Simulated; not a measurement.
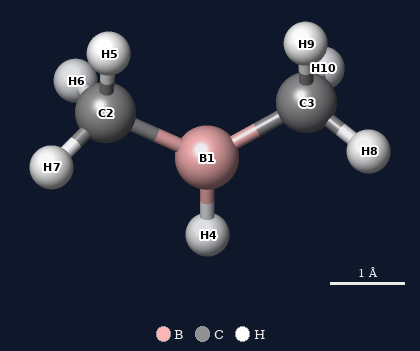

Figure 1. The starting structure (ball-and-stick view, seen at a tilt; atoms are numbered from 1 in the order of the input). Bond lengths as drawn: B–C 1.56 Å, B–H 1.20 Å and C–H 1.09 to 1.10 Å.

# Geometry relaxation of C₂H₇B (part 1 of 2)

The run: geometry relaxation of C₂H₇B. Method and program: RKS PBE0-D4/def2-TZVP.

Figures and captions count atoms from 1; the log counts them from 0 in places.

**Input file**
```yaml
crystal:
  periodic: [false, false, false]
  atoms:
    - {symbol: B, position_ang: [-0.950336, 0.585479, -0.521853]}
    - {symbol: C, position_ang: [-0.389337, -0.192235, -1.753341]}
    - {symbol: C, position_ang: [-1.686145, -0.105039, 0.668840]}
    - {symbol: H, position_ang: [-0.929909, 1.789316, -0.554352]}
    - {symbol: H, position_ang: [-0.200424, -1.254584, -1.583253]}
    - {symbol: H, position_ang: [-1.167572, -0.124863, -2.529864]}
    - {symbol: H, position_ang: [0.494659, 0.272251, -2.197923]}
    - {symbol: H, position_ang: [-1.550923, 0.409829, 1.623528]}
    - {symbol: H, position_ang: [-1.471473, -1.169055, 0.791225]}
    - {symbol: H, position_ang: [-2.761614, -0.017771, 0.447699]}
basis:
  gaussian: {orbitals: def2-TZVP}
hamiltonian: {xc: pbe0, dispersion: d4}
relax: {f_tol: 0.005, max_steps: 200}
```

Machine: 8 threads of Intel Xeon @ 2.50GHz, 31 GiB of memory available, shared host.

Command:
```bash
dft run in.yaml --threads 8 --pin off --events-out ev --progress --plain --max-ram 19148MiB
```

**What the program printed**
```
Functional definition: PBE0
  name "PBE0"
  cite "Adamo & Barone, J. Chem. Phys. 110, 6158 (1999) doi:10.1063/1.478522"
  cite "Perdew, Burke & Ernzerhof, Phys. Rev. Lett. 77, 3865 (1996) doi:10.1103/PhysRevLett.77.3865"
  parent pbe
  parameter a = 0.25
  parameter kappa = 0.804
  parameter beta = 0.06672455060314922
  exchange = (1 - a)*pbe_x(kappa = kappa, mu = beta*pi^2/3) + a*exact_x
  correlation = pbe_c(beta = beta)
837 factors; their error is unknown
mean field evaluation 1: about -2852.7757 eV, gradient 6.3e1 eV
mean field evaluation 2: about -2851.0251 eV, gradient 6.4e1 eV
mean field evaluation 4: about -2861.7160 eV, gradient 1.2e0 eV
mean field evaluation 8: about -2861.7108 eV, gradient 3.4e-1 eV
mean field evaluation 16: about -2861.7110 eV, gradient 1.9e-5 eV
mean field -2861.71101207 eV, -105.1659399560 hartree, gradient 1.9e-5 eV, S^2 0.000000; 0 other end points of the search recorded, 0 dependent functions left out
the calculation of the forces begins
reference -2861.71104134 eV, -105.1659410319 hartree; 12, 12 occupied and 123, 123 virtual orbitals, 837 factors
relax step   1: F+E_penalty+E_count = -2861.81216669 eV  Δ(F+E_penalty+E_count) = +0.000e0 eV  max|allowed force component| = 1.682e-1 eV/Å  Δτ_max = 0.0000 Å  (25 SCF iters, accepted)
these checks for a lower state are left out or cut short: starts, cluster_reference, orbital_swaps, neighbouring_geometries, increment
837 factors; their error is unknown
mean field -2861.71038082 eV, -105.1659167582 hartree, gradient 1.3e-5 eV, S^2 0.000000; 0 other end points of the search recorded, 0 dependent functions left out
[... from here on the field's lines of each further geometry are left out, up to the last ...]
relax step   2: F+E_penalty+E_count = -2861.81149792 eV  Δ(F+E_penalty+E_count) = +6.688e-4 eV  max|allowed force component| = 2.466e-1 eV/Å  Δτ_max = 0.0392 Å  (28 SCF iters, rejected (line search))
relax step   3: F+E_penalty+E_count = -2861.81399732 eV  Δ(F+E_penalty+E_count) = -1.831e-3 eV  max|allowed force component| = 2.199e-2 eV/Å  Δτ_max = 0.0190 Å  (29 SCF iters, accepted)
relax step   4: F+E_penalty+E_count = -2861.81484593 eV  Δ(F+E_penalty+E_count) = -8.486e-4 eV  max|allowed force component| = 9.787e-2 eV/Å  Δτ_max = 0.0378 Å  (28 SCF iters, accepted)
relax step   5: F+E_penalty+E_count = -2861.81572958 eV  Δ(F+E_penalty+E_count) = -8.836e-4 eV  max|allowed force component| = 1.242e-1 eV/Å  Δτ_max = 0.0486 Å  (28 SCF iters, accepted)
relax step   6: F+E_penalty+E_count = -2861.81627002 eV  Δ(F+E_penalty+E_count) = -5.404e-4 eV  max|allowed force component| = 8.027e-2 eV/Å  Δτ_max = 0.0407 Å  (28 SCF iters, accepted)
relax step   7: F+E_penalty+E_count = -2861.81660203 eV  Δ(F+E_penalty+E_count) = -3.320e-4 eV  max|allowed force component| = 6.112e-2 eV/Å  Δτ_max = 0.0163 Å  (29 SCF iters, accepted)
relax step   8: F+E_penalty+E_count = -2861.81694584 eV  Δ(F+E_penalty+E_count) = -3.438e-4 eV  max|allowed force component| = 3.000e-2 eV/Å  Δτ_max = 0.0279 Å  (28 SCF iters, accepted)
relax step   9: F+E_penalty+E_count = -2861.81702327 eV  Δ(F+E_penalty+E_count) = -7.743e-5 eV  max|allowed force component| = 5.085e-2 eV/Å  Δτ_max = 0.0340 Å  (28 SCF iters, accepted)
relax step  10: F+E_penalty+E_count = -2861.81547042 eV  Δ(F+E_penalty+E_count) = +1.553e-3 eV  max|allowed force component| = 1.589e-1 eV/Å  Δτ_max = 0.1022 Å  (27 SCF iters, rejected (line search))
relax step  11: F+E_penalty+E_count = -2861.81717462 eV  Δ(F+E_penalty+E_count) = -1.513e-4 eV  max|allowed force component| = 2.143e-2 eV/Å  Δτ_max = 0.0163 Å  (29 SCF iters, accepted)
relax step  12: F+E_penalty+E_count = -2861.81725009 eV  Δ(F+E_penalty+E_count) = -7.547e-5 eV  max|allowed force component| = 5.534e-3 eV/Å  Δτ_max = 0.0118 Å  (29 SCF iters, accepted)
relax step  13: F+E_penalty+E_count = -2861.81728285 eV  Δ(F+E_penalty+E_count) = -3.276e-5 eV  max|allowed force component| = 1.530e-2 eV/Å  Δτ_max = 0.0241 Å  (28 SCF iters, accepted)
relax step  14: F+E_penalty+E_count = -2861.81729842 eV  Δ(F+E_penalty+E_count) = -1.556e-5 eV  max|allowed force component| = 9.618e-3 eV/Å  Δτ_max = 0.0030 Å  (30 SCF iters, accepted)
relax step  15: F+E_penalty+E_count = -2861.81731686 eV  Δ(F+E_penalty+E_count) = -1.844e-5 eV  max|allowed force component| = 7.002e-3 eV/Å  Δτ_max = 0.0116 Å  (29 SCF iters, accepted)
relax step  16: F+E_penalty+E_count = -2861.81733522 eV  Δ(F+E_penalty+E_count) = -1.836e-5 eV  max|allowed force component| = 6.342e-3 eV/Å  Δτ_max = 0.0180 Å  (29 SCF iters, accepted)
relax step  17: F+E_penalty+E_count = -2861.81734406 eV  Δ(F+E_penalty+E_count) = -8.839e-6 eV  max|allowed force component| = 9.594e-3 eV/Å  Δτ_max = 0.0268 Å  (28 SCF iters, accepted)
relax step  18: F+E_penalty+E_count = -2861.81734771 eV  Δ(F+E_penalty+E_count) = -3.655e-6 eV  max|allowed force component| = 1.204e-2 eV/Å  Δτ_max = 0.0105 Å  (29 SCF iters, accepted)
the calculation of the forces begins
reference -2861.71669592 eV, -105.1661488339 hartree; 12, 12 occupied and 123, 123 virtual orbitals, 837 factors
relax step  19: F+E_penalty+E_count = -2861.81735440 eV  Δ(F+E_penalty+E_count) = -6.689e-6 eV  max|allowed force component| = 4.077e-3 eV/Å  Δτ_max = 0.0054 Å  (29 SCF iters, accepted)
837 factors; their error is unknown
mean field evaluation 160: about -2861.7167 eV, gradient 5.0e-4 eV
```

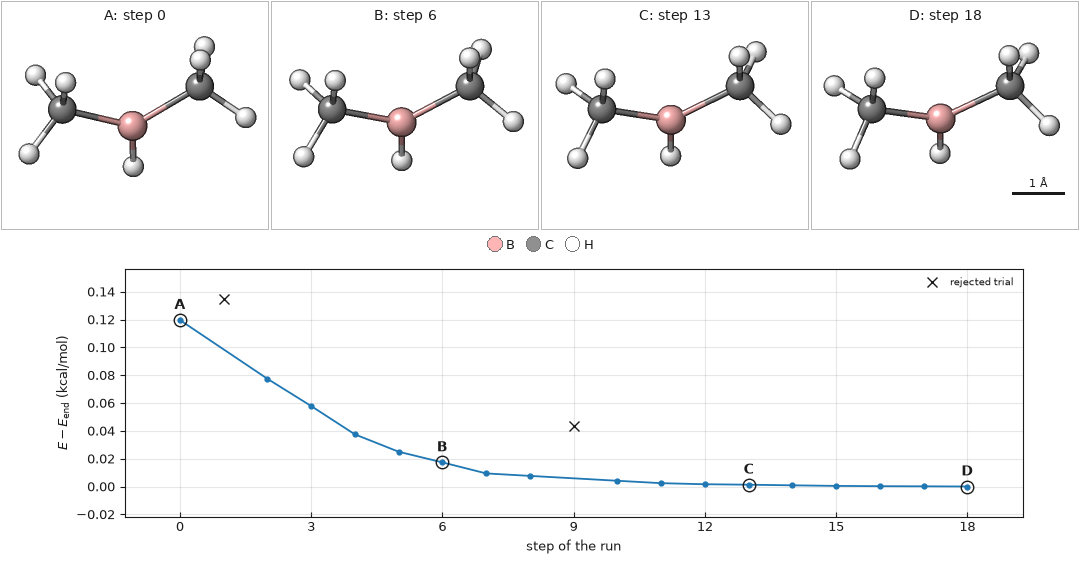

Figure 2. Frames of the relaxation (ball-and-stick view, seen at a tilt) above the curves, on which the letters mark them (the first geometry is step 0 here and step 1 in the log).

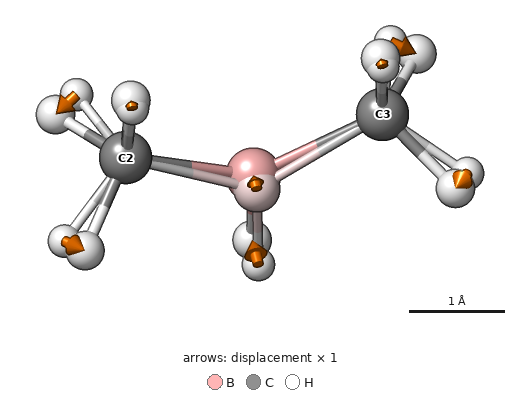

Figure 3. Start (faint) and end (solid) with the displacements as orange arrows, at true length (ball-and-stick view, seen at a tilt). The two geometries are laid on each other by the best rigid fit. The largest move after the best rigid fit is that of H4, 0.32 Å. Largest moves by element: H 0.32 Å, B 0.17 Å, C 0.01 Å. Distances before and after: C2–H7 1.093 → 1.097 Å. Among the angles that change: B1–C3–H8 113.6° → 110.0°, B1–C3–H10 105.8° → 109.1°. After 18 geometry steps the energy has fallen by 0.12 kcal/mol. The largest force component goes from 0.17 to 0.0041 eV/Å. The line search rejected the trial steps at points 1, 9 (counted from 0) and went back. (Atoms are counted from 1 in the order of the input.)

```
mean field -2861.71666645 eV, -105.1661477510 hartree, gradient 1.3e-5 eV, S^2 0.000000; 1 other end points of the search recorded, 0 dependent functions left out
the calculation of the forces begins
reference -2861.71669592 eV, -105.1661488339 hartree; 12, 12 occupied and 123, 123 virtual orbitals, 837 factors
Total energy: -2861.81738387 eV, -105.1698490477 hartree
Atom 0 at    -1.101448     0.557539    -0.601791 Å, force     0.000325    -0.001234     0.000236 eV/Å
Atom 1 at    -0.389772    -0.201416    -1.761855 Å, force    -0.000422     0.003522    -0.002066 eV/Å
Atom 2 at    -1.693472    -0.113725     0.673810 Å, force    -0.001774     0.003614     0.000604 eV/Å
Atom 3 at    -1.211743     1.753373    -0.703880 Å, force    -0.000008    -0.001131     0.000032 eV/Å
Atom 4 at    -0.285788    -1.279412    -1.623841 Å, force     0.000041    -0.000594     0.000040 eV/Å
Atom 5 at    -0.934407    -0.019987    -2.698105 Å, force     0.002135    -0.000527     0.003543 eV/Å
Atom 6 at     0.602999     0.230642    -1.939701 Å, force    -0.003165    -0.001139     0.000668 eV/Å
Atom 7 at    -1.277696     0.357333     1.573322 Å, force    -0.001243    -0.001266    -0.002928 eV/Å
Atom 8 at    -1.553042    -1.194115     0.744334 Å, force     0.000033    -0.000583     0.000039 eV/Å
Atom 9 at    -2.768705     0.103096     0.728414 Å, force     0.004077    -0.000662    -0.000167 eV/Å
Dipole moment:     0.002705    -0.074064     0.004113 e Å
```

**Trajectory as extended XYZ (Å, eV, eV/Å), 19 frames, from step=1 to step=19**
```
10
Properties=species:S:1:pos:R:3:forces:R:3 step=1 energy=-2861.81217
B    -0.9503    0.5855   -0.5219   -0.1682  -0.0448  -0.0904
C    -0.3893   -0.1922   -1.7533    0.0426   0.0113   0.0783
C    -1.6861   -0.1050    0.6688    0.0897   0.0076  -0.0081
H    -0.9299    1.7893   -0.5544    0.0454  -0.0009   0.0247
H    -0.2004   -1.2546   -1.5833   -0.0036  -0.0010  -0.0030
H    -1.1676   -0.1249   -2.5299   -0.0062   0.0122   0.0036
H     0.4947    0.2723   -2.1979    0.0030   0.0022   0.0013
H    -1.5509    0.4098    1.6235    0.0020   0.0026   0.0027
H    -1.4715   -1.1691    0.7912   -0.0051  -0.0013  -0.0013
H    -2.7616   -0.0178    0.4477    0.0002   0.0119  -0.0076
10
Properties=species:S:1:pos:R:3:forces:R:3 step=2 energy=-2861.81150 accepted=F
B    -0.9849    0.5862   -0.5404    0.2466  -0.0347   0.1328
C    -0.3904   -0.1927   -1.7539   -0.0900   0.0168  -0.0092
C    -1.6871   -0.1055    0.6683   -0.0566   0.0142  -0.0705
H    -0.9305    1.7899   -0.5547   -0.0845  -0.0129  -0.0447
H    -0.2065   -1.2552   -1.5791   -0.0099   0.0069   0.0044
H    -1.1503   -0.1244   -2.5489    0.0188  -0.0100  -0.0305
H     0.5042    0.2720   -2.1772   -0.0146   0.0111   0.0182
H    -1.5284    0.4087    1.6201    0.0072   0.0097  -0.0225
H    -1.4715   -1.1701    0.7838   -0.0018   0.0063  -0.0109
H    -2.7677   -0.0156    0.4726   -0.0154  -0.0076   0.0330
10
Properties=species:S:1:pos:R:3:forces:R:3 step=3 energy=-2861.81400
B    -0.9671    0.5849   -0.5308    0.0089  -0.0220   0.0050
C    -0.3901   -0.1926   -1.7531   -0.0117   0.0060   0.0197
C    -1.6863   -0.1055    0.6681    0.0106   0.0043  -0.0207
H    -0.9337    1.7887   -0.5563   -0.0106  -0.0035  -0.0054
H    -0.2046   -1.2552   -1.5813   -0.0037   0.0013  -0.0010
H    -1.1575   -0.1234   -2.5406    0.0081   0.0033  -0.0058
H     0.5002    0.2724   -2.1848   -0.0018   0.0028   0.0056
H    -1.5370    0.4093    1.6209    0.0035   0.0025  -0.0044
H    -1.4723   -1.1700    0.7867   -0.0030   0.0011  -0.0026
H    -2.7648   -0.0153    0.4620   -0.0003   0.0040   0.0097
10
Properties=species:S:1:pos:R:3:forces:R:3 step=4 energy=-2861.81485
B    -0.9801    0.5785   -0.5376   -0.0038   0.0945  -0.0056
C    -0.3884   -0.1949   -1.7543   -0.0003  -0.0021   0.0211
C    -1.6863   -0.1076    0.6703    0.0172  -0.0034  -0.0119
H    -0.9670    1.7870   -0.5741   -0.0042  -0.0979   0.0013
H    -0.2125   -1.2600   -1.5882   -0.0013   0.0031  -0.0022
H    -1.1350   -0.1100   -2.5592    0.0010   0.0022  -0.0121
H     0.5146    0.2696   -2.1600    0.0011  -0.0012   0.0017
H    -1.5084    0.4055    1.6194    0.0021  -0.0010   0.0002
H    -1.4827   -1.1746    0.7842   -0.0025   0.0030   0.0000
H    -2.7674   -0.0001    0.4902   -0.0093   0.0028   0.0073
```

The PBE0-D4/def2-TZVP relaxation behind this (10 atoms in its input) took 13 s of wall time on 8 threads of Intel Xeon Platinum 8175M. The machine was shared, so the time is rough. The program was a development build.
